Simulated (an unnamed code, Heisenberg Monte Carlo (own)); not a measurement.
**EuO: checking a spin model with pencil and paper**

The couplings of EuO come from one DFT run. What ordering temperature do they give in mean field, and can the program's values be reproduced by hand?

Method: PBEsol with U = 6 eV on Eu f; plane-wave spin-polarised DFT, collinear, default PAW files, exchange couplings from one run's states, in the unnamed code.

**Measured values to reproduce.**

“Measurements of thermodynamic and transport properties of EuC2: a low-temperature analogue of EuO” (2011, arxiv:1103.0980) quotes from earlier work for EuO (bulk crystal): ordering temperature (Curie temperature, quoted) 69 K [literature value quoted in passing, without reference or sample details].

In doubt: couplings from runs with rigid moments are approximate, which bears on exchange couplings and what follows from them.

### 1. The structure

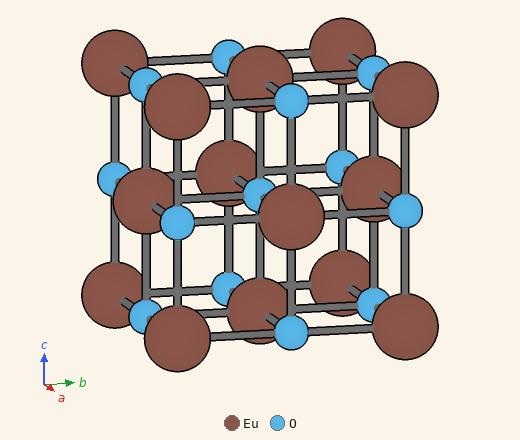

The starting structure, seen slightly off an axis (europium brown, oxygen blue). This picture shows the conventional cell, with its axes. Some periodic images of atoms are drawn too.

### 2. What the run gave

input.yaml reads:

```yaml
crystal:
  lattice:
    - [0.0, 2.57195, 2.57195]
    - [2.57195, 0.0, 2.57195]
    - [2.57195, 2.57195, 0.0]
  atoms:
    - { symbol: Eu, position: [0.0, 0.0, 0.0], spin: 6.7 }
    - { symbol: O, position: [0.5, 0.5, 0.5] }
magnetization:
  spin_polarized: true
kpoints:
  mp_grid: { grid: [10, 10, 10] }
  band_path:
    path:
      - [0.0, 0.0, 0.0]
      - [0.5, 0.0, 0.5]
      - [0.625, 0.25, 0.625]
      - [0.375, 0.375, 0.75]
      - [0.0, 0.0, 0.0]
      - [0.5, 0.5, 0.5]
      - [0.5, 0.25, 0.75]
    npoints: 11
hamiltonian:
  xc: pbesol
  hubbard: { sites: [{ species: Eu, l: f, u_eff: 6.0 }] }
scf:
  occupations: { method: fermi_dirac, width: 0.1 }
  lower_state_search: "off"
output:
  write_bands: true
  eigenstates:
    nscf_kmesh: { grid: [10, 10, 10] }
    top_band: c36
    exchange_couplings: { magnetic: [{ species: Eu }] }
checkpoint:
  read: ground.run
```

Command:

```bash
$ dft run input.yaml --threads 4 --pin off --max-ram 8192MiB --backend cpu --events-out ev --progress --plain --runs-dir out
```

Numbers of over 12 decimals in the logs are rounded to 6 here.

What it wrote:

```text
[...]
k-point 1 ↑: bands = [... 8 lower, 11.2704, 11.7019, 11.7019, 11.7376, 12.3160, 12.3877, 12.3877, 14.1323, ... 3 higher]
  k-point 2 ↑: bands = [... 8 lower, 11.3117, 11.6219, 11.6219, 11.7401, 12.0404, 12.1238, 12.1238, 15.3208, ... 3 higher]
  k-point 46 ↓: bands = [... 8 lower, 15.5244, 17.3953, 19.2388, 21.8010, 21.9411, 22.0111, 22.2576, 22.2875, ... 3 higher]
Occupation matrices written to <dir>
[key lines of the parts left out:]
SCF converged after 2 iterations
Magnetization: 7.0000 μB (15.0000 up, 8.0000 down)
Free energy (F): -9227.987731 eV
Fermi energy:    12.759042 eV
```

Wall time 43 s (4 threads of AMD EPYC 7R43, shared host); peak memory 1.4 GiB; 2.5 min of CPU time.

This run about the ferromagnetic state, at constrained moments, gave the couplings below. The convention is E = −Σ J_ij e_i·e_j over ordered pairs of unit vectors, so every pair counts twice and J > 0 favours parallel moments. The Eu atoms that carry the moments see the same couplings, so one of them stands for all; s is +1 for neighbours whose moment is parallel in this state and −1 for opposed ones.

```tsv
distance (Å)	neighbours z	s	J (meV)
3.64	12	+1	1.52
5.14	6	+1	0.389
6.30	24	+1	0.0183
7.27	12	+1	0.0153
```

Shells beyond 7.27 Å are left out: from this cut on the running sum stays, over the next shells, within 2.5 % of the sum out to 10.9 Å, so closeness to the program's value is partly built in; the exercise shows the formula.

### 3. The molecular field

In mean field each spin sees h = 2 J₀ m along its own direction, with J₀ = Σ z s J (the 2 comes from counting each pair twice). For classical unit spins m = coth x − 1/x with x = h/k_BT, which is x/3 for small x, so order sets in at k_BT = 2 J₀/3.

| distance (Å) | z × s × J | term (meV) | running J₀ (meV) | 2 J₀/3k_B (K) |
| --- | --- | --- | --- | --- |
| 3.64 | 12 × (+1) × (1.52) | 18.2 | 18.2 | 141 |
| 5.14 | 6 × (+1) × (0.389) | 2.33 | 20.6 | 159 |
| 6.30 | 24 × (+1) × (0.0183) | 0.439 | 21.0 | 163 |
| 7.27 | 12 × (+1) × (0.0153) | 0.184 | 21.2 | 164 |

With k_B = 0.08617 meV/K: T = 2 × 21.20 / (3 × 0.08617) = 164 K. The program, summing all shells, gives 168 K.

### 4. A magnon energy

A small precession e_i ∝ exp(iq·R_i) about the ferromagnet obeys ħω(q) = (2g/μ)[J(0) − J(q)], without damping, with g = 2, μ = 6.999 the moment in Bohr magnetons that a rotation carries, and J(q) = Σ J cos(q·R). At the point W, q = (0.500, 0.250, 0.750) in fractions of the reciprocal vectors:

| distance (Å) | z | Σ cos(q·R) | (z − Σ cos) × J (meV) |
| --- | --- | --- | --- |
| 3.64 | 12 | -4.00 | 24.3 |
| 5.14 | 6 | 2.00 | 1.56 |
| 6.30 | 24 | 8.00 | 0.293 |
| 7.27 | 12 | -4.00 | 0.245 |

The sum is 26.4 meV, so ħω = 4 × 26.41 / 6.999 = 15.1 meV. The program's branch has 15.5 meV there.

### 5. Spin-wave stiffness

For small q, 1 − cos(q·R) ≈ (q·R)²/2, and the mean over directions gives q²R²/6. So ħω = D q² with D = (4/μ) Σ z J R²/6 = 31.5 meV Å² from the listed shells; the program's fit gives 35.9 meV Å². The weight R² lets far shells count more here than in J₀, so the short table is less accurate for D.

### 6. A check against total energies

The energy of a collinear order is −Σ z s J a spin, with the signs s of that order. Summed by program over every pair out to 10.9 Å, against the free energies of self-consistent runs at a smearing of 0.1 eV (meV a magnetic atom, above «ferro +»; q in fractions of the reciprocal vectors of the smallest cell):

| typed order | from the couplings | self-consistent | largest moment (μB) |
| --- | --- | --- | --- |
| antiferro q=(0,0,1/2) +− | 23.8 | 23.0 | 6.74 |
| antiferro q=(0,1/2,1/2) +− | 25.5 | 24.5 | 6.73 |

### 7. Outcome

| Quantity | Value |
| --- | --- |
| J₀ from the table | 21.2 meV |
| mean-field temperature by hand | 164 K |
| mean-field temperature of the program | 168 K |
| magnon at W, by hand and by the program | 15.1 and 15.5 meV |
| spin-wave stiffness, by hand and by the program | 31.5 and 35.9 meV Å² |

The table gives J₀ = 21.2 meV and a mean-field temperature of 164 K, 2.6 % from the program's value. Summed by distance, the neighbours at 3.64 Å support the order most, with 18.2 meV. The couplings miss the energies of the other orders by up to 4 %; leaving out the last 1 Å of pairs moves the sums by up to 0.0469 meV. Fluctuations lower the estimate: 135 K by Tyablikov, 131 K by Monte Carlo (own code), smoothed heat-capacity peak and 144 K by its susceptibility peak, against 168 K in mean field. Possible causes of the miss against experiment: the U used is a customary value (see the range over U).

Caveats: The temperatures are classical; the common factor (S+1)/S = 1.3 would raise each of them and widen every miss. On simple test lattices, Monte Carlo cells of this size put the heat-capacity peak about 5 % under the transition. Couplings at another state differ pair by pair by 29 % of their summed size (both at rigid moments); this tests the other formula, not the couplings tabled. In sibling runs with other settings (the Hubbard U, the kind of rotation, the functional and Hund's J; 1 of 6 at rigid moments) the mean-field temperature, where this order stays the lowest by its couplings, runs from 122 to 249 K. This exercise is set only for crystals whose listed pairs give the program's mean-field value within 4 %, so that agreement is no test of the method. Temperatures are for classical spins of fixed length. Couplings of f moments are uncertain: rigid ones can be several times the constrained ones, and both can miss. The cell is a database entry; whether it is the phase that this substance takes at low temperature was not checked, so the results belong to this structure alone. Left out of this account: 1 Monte Carlo run that failed a check (kept pairs that miss the full mean field or do not join the spins in all directions, a cold end out of equilibrium, or a doubtful anisotropy). The program's own search for lower states was off in the run that this rests on. The 4f shell is half filled, so it carries no orbital moment to first order.

Calculation against experiment:

```
                quantity  measured  mean field, by hand      Tyablikov  Monte Carlo (own code), smoothed heat-capacity peak  its susceptibility peak
ordering temperature (K)        69       164 (+137.7 %)  135 (+95.9 %)                                        131 (+89.6 %)           144 (+109.0 %)
```

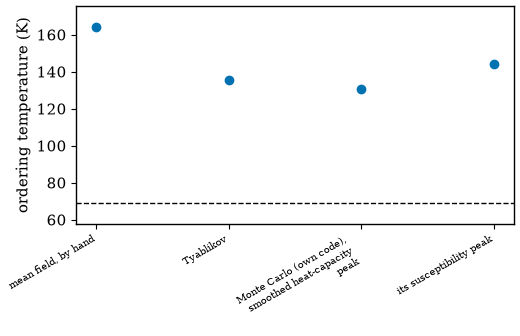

The ordering temperature by level; the dashed line is the measured value.

Measured values from arxiv:1103.0980 (2011).

**Verdict.** For the ordering temperature, of the levels listed nearest comes Monte Carlo (own code), smoothed heat-capacity peak (+89.6 %) and farthest mean field, by hand (+137.7 %). No cell relaxation is part of this session.

[Logs and program files are shortened in this print: banners, set-up blocks, solver, clock and traceback lines can be left out without a mark of their own.]

[Logs are printed without paths, hosts, clocks, repeated set-up lines and the standing remarks that a program may print on its own settings, such as how far it seeks lower states.]

[Hosts, paths, dates, database ids (printed as entryN), source tags and the programs' standing remarks are cut or masked in the printed files.]

[Where a cell is said to come from a database of computed structures, the database is the Materials Project.]
